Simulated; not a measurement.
## Geometry relaxation, with input and output: CrO2 (part 1 of 2)

System: CrO2 (6 atoms in the cell).
Method: DFT PBE, scalar-relativistic, plane waves, PAW, spin-polarised.

The structure derives from an entry of the Crystallography Open Database. Figures and captions count atoms from 1; the log counts them from 0 in places.

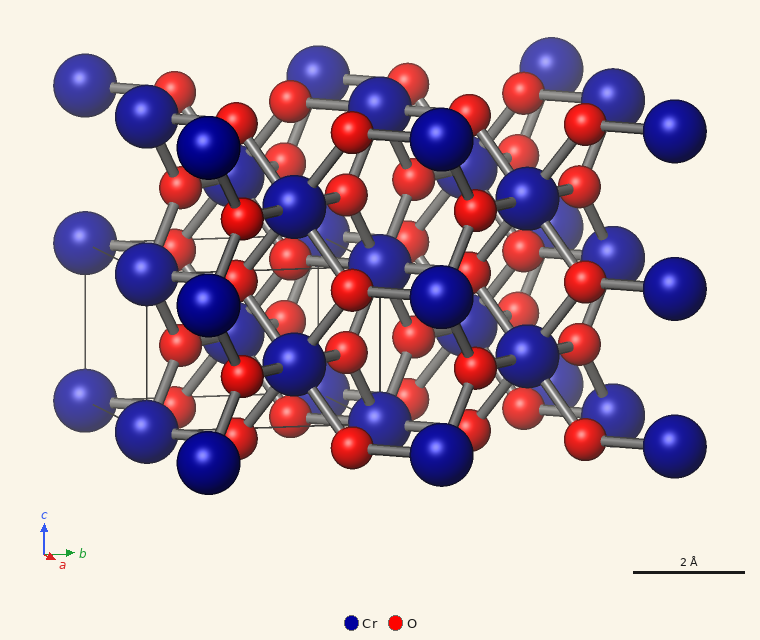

Figure 1. The structure as given in the input (ball-and-stick view of the cell of the calculation, repeated 2 × 2 × 2, seen slightly off an axis). Near neighbours in the crystal (not all of them lie inside the picture): Cr has 6 O at 1.88 to 1.89 Å; O has 3 Cr at 1.88 to 1.89 Å.

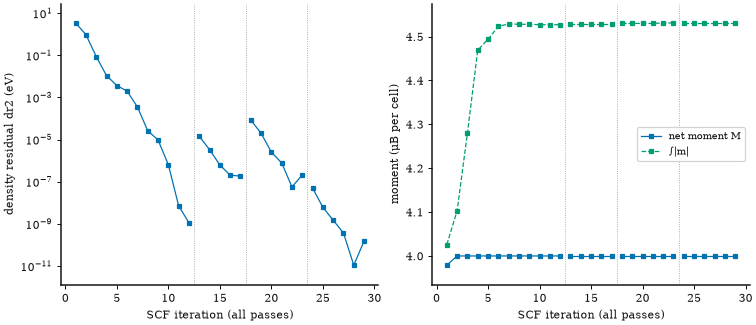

Figure 2. Convergence of the self-consistent field: density residual dr2 and magnetic moment against the SCF iteration. The dotted lines part the SCF passes of the relaxation: geometry steps, rejected trials and re-solves on a re-selected basis. The passes take 12, 5, 6 and 6 iterations. The net moment stays at 4.0 μB per cell.

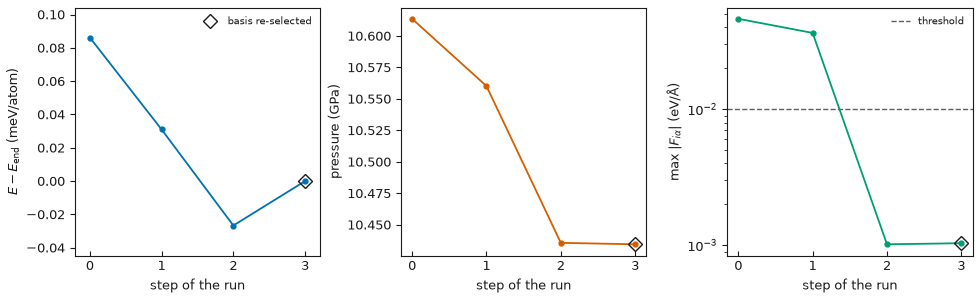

Figure 3. Progress of the relaxation, step by step (the first geometry is step 0 here and step 1 in the log). Over 2 geometry steps the energy falls by 0.1 meV per atom. Largest force component: 0.046 eV/Å at the start, 0.001 eV/Å at the end. The pressure goes from 10.61 to 10.43 GPa. No atom moves by more than 0.005 Å relative to the cell. Distances before and after: Cr1–O3 1.878 → 1.874 Å. The space group stays P4_2/mnm (No. 136). A last SCF at the same geometry on a re-selected plane-wave basis shifts the energy by +0.0 meV per atom. (Atoms are counted from 1 in the order of the input.)

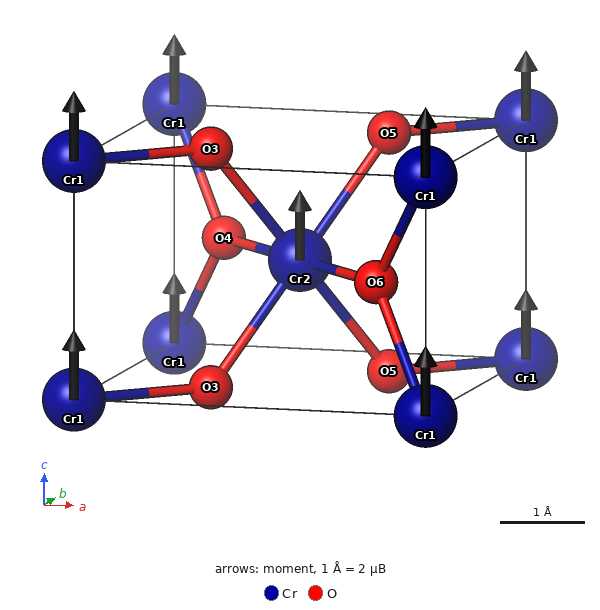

Figure 4. Magnetic moments of the sites as black arrows (ball-and-stick view of the cell of the calculation, seen slightly off an axis; atoms are numbered from 1 in the order of the input); small moments hardly show. The run is collinear, so the axis drawn is arbitrary. Site moments: Cr1, Cr2 (1.70 μB); all 4 O atoms (−0.05 μB). They are counted near the atoms and needn't add up to the moment of the cell.

The input and output of the run follow.

Input
```yaml
crystal:
  lattice:
    - [4.3795884507, 0.0, 0.0]
    - [0.0, 4.3795884507, 0.0]
    - [0.0, 0.0, 2.8878685513]
  atoms:
    - { symbol: Cr, position: [0.0, 0.0, 0.0], spin: 1.9 }
    - { symbol: Cr, position: [0.5, 0.5, 0.5], spin: 1.9 }
    - { symbol: O, position: [0.3032018156, 0.3032018156, 0.0] }
    - { symbol: O, position: [0.1967981844, 0.8032018156, 0.5] }
    - { symbol: O, position: [0.6967981844, 0.6967981844, 0.0] }
    - { symbol: O, position: [0.8032018156, 0.1967981844, 0.5] }
basis:
  ecutwfc: 420
  ecutrho_ratio: 4
kpoints:
  mp_grid: { grid: [6, 6, 10] }
hamiltonian:
  xc: pbe
scf:
  occupations: { method: gaussian, width: 0.05 }
output:
  forces: true
  stress: true
  eigenvalues: true
  populations: true
magnetization:
  spin_polarized: true
relax:
  f_tol: 0.01
  max_steps: 40
  cell: { stress_tol: 0.1, fix: [volume] }
```

Launch command:
```bash
dft run input.yaml --threads 4 --pin off --max-ram 10240MiB --backend cpu --events-out ev --progress --plain --runs-dir out
```

Log
```
Engine: dft, aarch64-unknown-linux-gnu
Pseudopotentials: kind: paw
Pseudopotential: Cr, paw, valence charge 14, recommended cutoff 420 eV (normal), Cr.paw
Pseudopotential: O, paw, valence charge 6, recommended cutoff 420 eV (normal), O.paw
Functional definition: PBE
  parameter kappa = 0.804
  parameter beta = 0.06672455060314922
  exchange = pbe_x(kappa = kappa, mu = beta*pi^2/3)
  correlation = pbe_c(beta = beta)
Crystal: 6 atoms, lattice volume = 55.392 Å³
Basis set: ecut = 420 eV, 1073 PW (Γ), exchange–correlation on 60×60×40 points (8 copies of the dense FFT grid, shifted against one another)
Bands: 34, of which v1, the nominal top of the filled ones, is band 26 counted from 1 (25 counted from 0)
Symmetry: 16 space group operations
Space group: P42/mnm (ITA 136), of the structure as read, at distance tolerance 3.8e-5 Å
Magnetic group: BNS 136.495 (UNI 1155), of the structure as read, at distance tolerance 3.8e-5 Å
k-points: 60 of 360
Non-local potential: Cr, projectors of the file, l = 0: 3, l = 1: 2, l = 2: 3, l = 3: 1
Non-local potential: O, projectors of the file, l = 0: 2, l = 1: 2, l = 2: 1
PAW form: soft (Blöchl's): semilocal exchange-correlation on the pseudo side does not see the compensation charge
PAW one-centre angular grid: Cr, 590 points (default); XC on 64 Gauss nodes
PAW one-centre angular grid: O, 110 points (default); XC on 64 Gauss nodes
Initial density: superposition of atomic densities (chi_scale 0.1, normalization cell, long waves kept (reshape's long-wave potential 0.00 eV rms))
Starting moments: Σ|m| = 3.8 μB on 2 of 6 sites
Initial wavefunctions: pseudopotential atomic-orbital guess
Functional: x = pbe(κ = 0.804, μ = 0.2195149727645171), c = pbe(β = 0.06672455060314922)
SCF iter   1: F=—  HF=-9027.682463 eV  |F-HF|=—  |Δ(HF+E_count)|=         —  Δρ=6.10e-2 (↑4.41e-2 ↓6.10e-2)  dr2=3.44e0  dr2_m=5.48e-1  M=3.979 μB ∫|m|=4.026 μB  β_m=0.30  ethr=3.10e-3  ⟨swp⟩=5.4  Hψ=13544  notcnv=0
Mixer restart at iter 1: flushing history
preconditioner: auto → Kerker (q_TF=auto, 2.700 Å⁻¹)  [metal: Δε(μ)=0.029 eV  Ē_g=10.042 eV  σ=0.050 eV  W_gap=0.31  n_scr=18 (ndim 8)  ℏωp=29.9 eV  f_vac=0.000  D(μ)=1.81/eV (n_scr^D=10)]
spin=Collinear: Kerker preconditioning applied to the charge; magnetization (m = ρ↑ − ρ↓) channel mixes plain (no charge-response kernel on spin).
SCF iter   2: F=—  HF=-9026.988139 eV  |F-HF|=—  |Δ(HF+E_count)|=   6.94e-1  Δρ=3.95e-2 (↑3.19e-2 ↓3.95e-2)  dr2=9.60e-1  dr2_m=3.62e-1  M=4.000 μB ∫|m|=4.103 μB  β_m=0.52  ethr=3.10e-3  ⟨swp⟩=2.3  Hψ=6402  notcnv=0  defer=303
SCF iter   3: F=—  HF=-9026.698373 eV  |F-HF|=—  |Δ(HF+E_count)|=   2.90e-1  Δρ=1.40e-2 (↑1.24e-2 ↓1.40e-2)  dr2=8.79e-2  dr2_m=5.29e-2  M=4.000 μB ∫|m|=4.280 μB  β_m=0.65  ethr=1.85e-3  ⟨swp⟩=2.8  Hψ=6833  notcnv=0  defer=303
SCF iter   4: F=—  HF=-9026.721327 eV  |F-HF|=—  |Δ(HF+E_count)|=         —  Δρ=4.88e-3 (↑4.88e-3 ↓2.61e-3)  dr2=1.09e-2  dr2_m=5.56e-3  M=4.000 μB ∫|m|=4.469 μB  β_m=0.65  ethr=1.69e-4  ⟨swp⟩=2.8  Hψ=7696  notcnv=0  defer=303
Mixer restart at iter 4: flushing history
SCF iter   5: F=—  HF=-9026.723944 eV  |F-HF|=—  |Δ(HF+E_count)|=   2.62e-3  Δρ=1.95e-3 (↑1.84e-3 ↓1.95e-3)  dr2=3.70e-3  dr2_m=1.27e-3  M=4.000 μB ∫|m|=4.494 μB  β_m=0.83  ethr=2.09e-5  ⟨swp⟩=2.1  Hψ=6047  notcnv=0  defer=303
SCF iter   6: F=—  HF=-9026.725273 eV  |F-HF|=—  |Δ(HF+E_count)|=   1.33e-3  Δρ=1.35e-3 (↑1.35e-3 ↓5.31e-4)  dr2=1.99e-3  dr2_m=1.39e-4  M=4.000 μB ∫|m|=4.523 μB  β_m=0.77  ethr=7.12e-6  ⟨swp⟩=2.4  Hψ=7099  notcnv=0  defer=301
SCF iter   7: F=—  HF=-9026.725241 eV  |F-HF|=—  |Δ(HF+E_count)|=   3.24e-5  Δρ=6.21e-4 (↑6.21e-4 ↓2.86e-4)  dr2=3.56e-4  dr2_m=2.19e-5  M=4.000 μB ∫|m|=4.529 μB  β_m=0.89  ethr=3.84e-6  ⟨swp⟩=2.6  Hψ=7113  notcnv=0  defer=297
SCF iter   8: F=—  HF=-9026.725355 eV  |F-HF|=—  |Δ(HF+E_count)|=   1.14e-4  Δρ=1.37e-4 (↑1.37e-4 ↓8.17e-5)  dr2=2.63e-5  dr2_m=1.03e-6  M=4.000 μB ∫|m|=4.528 μB  β_m=0.94  ethr=6.85e-7  ⟨swp⟩=2.3  Hψ=6130  notcnv=0  defer=293
SCF iter   9: F=—  HF=-9026.725650 eV  |F-HF|=—  |Δ(HF+E_count)|=   2.96e-4  Δρ=6.41e-5 (↑6.38e-5 ↓6.41e-5)  dr2=9.66e-6  dr2_m=5.88e-8  M=4.000 μB ∫|m|=4.528 μB  β_m=0.97  ethr=5.05e-8  ⟨swp⟩=2.0  Hψ=6965  notcnv=0  defer=293
SCF iter  10: F=—  HF=-9026.725651 eV  |F-HF|=—  |Δ(HF+E_count)|=   4.83e-7  Δρ=2.19e-5 (↑1.28e-5 ↓2.19e-5)  dr2=6.48e-7  dr2_m=1.42e-8  M=4.000 μB ∫|m|=4.527 μB  β_m=0.93  ethr=1.86e-8  ⟨swp⟩=2.4  Hψ=5877  notcnv=0  defer=293
SCF iter  11: F=—  HF=-9026.725651 eV  |F-HF|=—  |Δ(HF+E_count)|=   4.40e-8  Δρ=2.47e-6 (↑2.47e-6 ↓2.05e-6)  dr2=7.23e-9  dr2_m=1.49e-10  M=4.000 μB ∫|m|=4.527 μB  β_m=0.95  ethr=1.25e-9  ⟨swp⟩=2.1  Hψ=5981  notcnv=0  defer=293
SCF iter  12: F=-9026.725651 eV  HF=-9026.725651 eV  |F-HF|=5.09e-10  |Δ(HF+E_count)|=   6.29e-9  Δρ=8.28e-7 (↑7.26e-7 ↓8.28e-7)  dr2=1.13e-9  dr2_m=6.80e-12  M=4.000 μB ∫|m|=4.527 μB  ethr=1.39e-11  ⟨swp⟩=6.0  Hψ=13111  notcnv=0
SCF 1 converged in 12 iterations: F = -9026.725651 eV  dr2 = 1.13e-9
  greatest PAW one-centre occupation: 1.000 electrons in one spin orbital (limit 2), on the Cr atom at site 1 (counted from 0), in its partial waves of l = 0
relax step   1: F+E_penalty+E_count = -9026.72565084 eV  Δ(F+E_penalty+E_count) = +0.000e0 eV  max|allowed force component| = 4.634e-2 eV/Å  Δτ_max = 0.0000 Å  P = +10.614 GPa  Ω = 55.392 Å³  fix = [volume]  reactions: volume +10.614 GPa  (12 SCF iters, dr2 threshold 1.00e-7 eV, accepted)
Initial density: handed on by an earlier stage of this run
Starting moments: Σ|m| = 3.8 μB on 2 of 6 sites; this step starts from the density that it was given
Initial wavefunctions: those handed on with the density
iter 1 solved again at ethr=2.19e-8 eV; its pass at ethr=3.10e-3 eV (dr2=1.14e-5 eV) is discarded
SCF iter   1: F=—  HF=-9026.725980 eV  |F-HF|=—  |Δ(HF+E_count)|=         —  Δρ=1.20e-4 (↑1.20e-4 ↓1.10e-4)  dr2=1.44e-5  dr2_m=2.49e-6  M=4.000 μB ∫|m|=4.528 μB  β_m=0.65  ethr=2.19e-8  ⟨swp⟩=2.8  Hψ=17367  notcnv=0
preconditioner: auto → Kerker (q_TF=auto, 2.428 Å⁻¹)  [metal: Δε(μ)=0.029 eV  Ē_g=9.774 eV  σ=0.050 eV  W_gap=0.30  n_scr=10 (ndim 8)  ℏωp=29.9 eV  f_vac=0.013  D(μ)=1.01/eV (n_scr^D=4)]
spin=Collinear: Kerker preconditioning applied to the charge; magnetization (m = ρ↑ − ρ↓) channel mixes plain (no charge-response kernel on spin).
SCF iter   2: F=—  HF=-9026.725980 eV  |F-HF|=—  |Δ(HF+E_count)|=   4.62e-7  Δρ=5.12e-5 (↑5.11e-5 ↓5.12e-5)  dr2=3.36e-6  dr2_m=4.24e-7  M=4.000 μB ∫|m|=4.528 μB  β_m=0.63  ethr=2.19e-8  ⟨swp⟩=2.0  Hψ=5772  notcnv=0
SCF iter   3: F=—  HF=-9026.725982 eV  |F-HF|=—  |Δ(HF+E_count)|=   1.81e-6  Δρ=1.93e-5 (↑1.76e-5 ↓1.93e-5)  dr2=6.26e-7  dr2_m=4.39e-8  M=4.000 μB ∫|m|=4.528 μB  β_m=0.73  ethr=6.45e-9  ⟨swp⟩=2.5  Hψ=6879  notcnv=0
SCF iter   4: F=—  HF=-9026.725983 eV  |F-HF|=—  |Δ(HF+E_count)|=   2.98e-7  Δρ=9.41e-6 (↑6.82e-6 ↓9.41e-6)  dr2=2.05e-7  dr2_m=2.39e-9  M=4.000 μB ∫|m|=4.528 μB  β_m=0.87  ethr=1.20e-9  ⟨swp⟩=2.4  Hψ=6246  notcnv=0
SCF iter   5: F=-9026.725982 eV  HF=-9026.725983 eV  |F-HF|=1.66e-7  |Δ(HF+E_count)|=   1.15e-8  Δρ=1.21e-5 (↑1.21e-5 ↓7.77e-6)  dr2=1.85e-7  dr2_m=2.68e-9  M=4.000 μB ∫|m|=4.528 μB  ethr=3.95e-10  ⟨swp⟩=2.0  Hψ=14343  notcnv=0
SCF 2 converged in 5 iterations: F = -9026.725982 eV  dr2 = 1.85e-7
relax step   2: F+E_penalty+E_count = -9026.72598237 eV  Δ(F+E_penalty+E_count) = -3.315e-4 eV  max|allowed force component| = 3.647e-2 eV/Å  Δτ_max = 0.0004 Å  P = +10.560 GPa  Ω = 55.392 Å³  energy of the carried Pulay correction = +1.126e-14 eV  fix = [volume]  reactions: volume +10.560 GPa  (5 SCF iters, dr2 threshold 6.00e-7 eV, accepted)
iter 1 solved again at ethr=1.38e-7 eV; its pass at ethr=3.10e-3 eV (dr2=7.16e-5 eV) is discarded
```

The PBE fixed-volume relaxation behind this (6 atoms in its input) took 16 s of wall time on 4 threads of Arm Neoverse V1, with a peak memory of 0.5 GiB. The host was shared with other jobs. The program was a development build.
